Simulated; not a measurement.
**Single-point calculation of C₅H₁₄Si**

- system: C₅H₁₄Si
- method: RKS PBE0-D4/def2-TZVP

The geometry comes from this level: PBE-D4/def2-SVP.

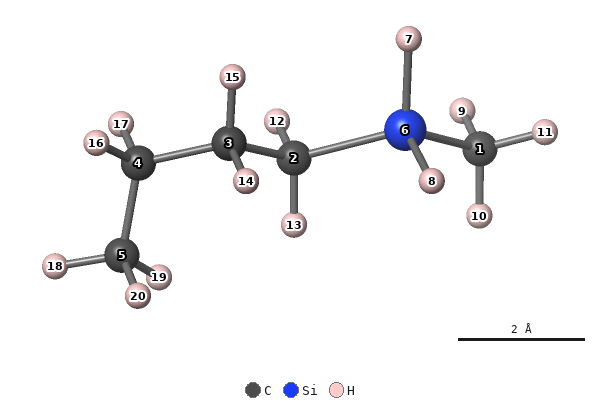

**Figure 1.** The structure (ball-and-stick view, seen at a tilt; atoms are numbered from 1 in the order of the input).

The input
```yaml
crystal:
  periodic: [false, false, false]
  atoms:
    - {symbol: C, position_ang: [-0.229012, 3.418330, 0.020196]}
    - {symbol: C, position_ang: [-0.213729, 0.288654, 0.107969]}
    - {symbol: C, position_ang: [0.426918, -1.009533, 0.624999]}
    - {symbol: C, position_ang: [-0.295575, -2.297985, 0.198348]}
    - {symbol: C, position_ang: [-0.281166, -2.565528, -1.308059]}
    - {symbol: Si, position_ang: [0.644623, 1.878812, 0.688921]}
    - {symbol: H, position_ang: [0.659526, 1.916432, 2.198732]}
    - {symbol: H, position_ang: [2.082748, 1.868025, 0.227847]}
    - {symbol: H, position_ang: [-1.282654, 3.456260, 0.364869]}
    - {symbol: H, position_ang: [-0.231486, 3.421834, -1.089027]}
    - {symbol: H, position_ang: [0.275130, 4.344536, 0.362804]}
    - {symbol: H, position_ang: [-1.280247, 0.341635, 0.425420]}
    - {symbol: H, position_ang: [-0.230220, 0.306512, -1.004492]}
    - {symbol: H, position_ang: [1.487006, -1.059898, 0.286673]}
    - {symbol: H, position_ang: [0.471166, -0.977412, 1.735847]}
    - {symbol: H, position_ang: [0.171918, -3.157567, 0.726548]}
    - {symbol: H, position_ang: [-1.347787, -2.258542, 0.560270]}
    - {symbol: H, position_ang: [-0.782034, -3.523519, -1.554808]}
    - {symbol: H, position_ang: [-0.802982, -1.768344, -1.876652]}
    - {symbol: H, position_ang: [0.757858, -2.622713, -1.696406]}
basis:
  gaussian: {orbitals: def2-TZVP, initial_orbitals: start.molden}
hamiltonian: {xc: pbe0, dispersion: d4}
scf: {omitted_lower_state_checks: [starts]}
output: {orbitals: {seedname: orbitals}}
```

Run on 4 threads of Arm Neoverse V1, 23 GiB of memory available, shared host.

Launch command:
```bash
dft run in.yaml --threads 4 --pin off --events-out ev --progress --plain --max-ram 4787MiB
```

Log
```
Functional definition: PBE0
  name "PBE0"
  cite "Adamo & Barone, J. Chem. Phys. 110, 6158 (1999) doi:10.1063/1.478522"
  cite "Perdew, Burke & Ernzerhof, Phys. Rev. Lett. 77, 3865 (1996) doi:10.1103/PhysRevLett.77.3865"
  parent pbe
  parameter a = 0.25
  parameter kappa = 0.804
  parameter beta = 0.06672455060314922
  exchange = (1 - a)*pbe_x(kappa = kappa, mu = beta*pi^2/3) + a*exact_x
  correlation = pbe_c(beta = beta)
these checks for a lower state are left out or cut short: starts
1784 factors; their error is unknown
mean field evaluation 1: about -13007.0548 eV, gradient 2.3e2 eV
mean field evaluation 2: about -13080.6607 eV, gradient 1.2e2 eV
mean field evaluation 4: about -13237.7743 eV, gradient 5.8e1 eV
mean field evaluation 8: about -13283.8171 eV, gradient 6.2e-1 eV
mean field -13283.81788466 eV, -488.1713031661 hartree, gradient 1.7e-5 eV, S^2 0.000000; 0 other end points of the search recorded, 0 dependent functions left out
reference -13283.81792704 eV, -488.1713047236 hartree; 29, 29 occupied and 247, 247 virtual orbitals, 1784 factors
Total energy: -13284.16270877 eV, -488.1839752185 hartree
Checks for a lower state left out: starts
```

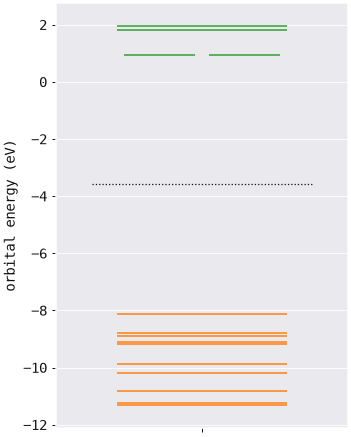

**Figure 2.** Orbital energies near the frontier; the dotted line parts filled from empty levels, and levels within 0.02 eV of each other stand side by side. Highest filled −8.12 eV, lowest empty 0.94 eV, 9.06 eV apart.

Results in brief

```csv
quantity,value
outcome,converged
total energy,−13284.1627 eV
mean-field energy,−13283.8179 eV
dispersion energy,−0.3448 eV
SCF solution under orbital rotations,stable
HOMO,−8.12 eV
LUMO,0.94 eV
wall time,5.5 s (CPU time 20 s)
peak memory,0.82 GiB
```
